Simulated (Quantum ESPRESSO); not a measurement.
# ZrO₂: infrared lines

ZrO₂ in the cubic space group Fm3̄m, with a = 5.029 Å. Zone-centre modes computed with LDA in Quantum ESPRESSO, at the computed lattice constants. Each line is drawn with a width of 8 cm⁻¹, chosen for the plot; the lines are those of transverse modes, and the longitudinal ones of polar modes lie higher.

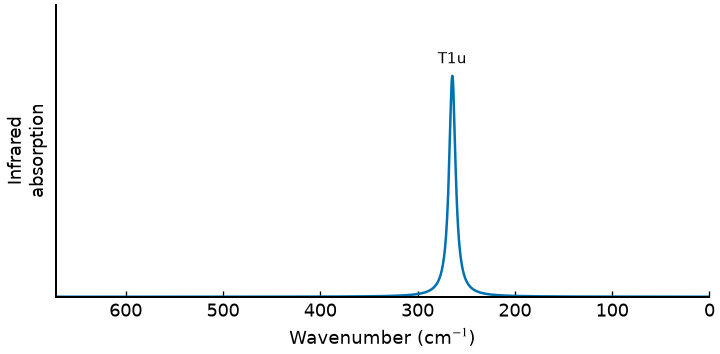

The primitive cell has three atoms, so there are 6 optical modes at the zone centre; they fall on two frequencies. Only the T1u mode at 264.3 cm⁻¹ shows in the infrared spectrum.

```
frequency (cm⁻¹)  modes  symmetry  infrared (strongest = 100)
           264.3      3       T1u                         100
           582.0      3       T2g                           0
```

Pure ZrO₂ takes this form only at high temperature.

Wall times in the study that this comes from, which may hold more runs than are used here (LDA, ZrO2, 3 atoms, k-mesh 8×8×8, cutoff 55 Ry), on shared hosts:

| program | run | hardware | wall time |
| --- | --- | --- | --- |
| Quantum ESPRESSO's pw.x | SCF | 4 MPI ranks of AMD EPYC 7B13 (Zen 3) | 6.4 s |
| Quantum ESPRESSO's ph.x | phonons by linear response | 4 MPI ranks of AMD EPYC 7B13 (Zen 3) | 81 s |
| Quantum ESPRESSO's dynmat.x | zone-centre modes, IR and Raman | 1 thread of AMD EPYC 7B13 (Zen 3) | 0.61 s |

Each time is that of one step. Some steps read the files of earlier runs, which need not all be listed here.

[This study's Quantum ESPRESSO runs used version 7.5.]
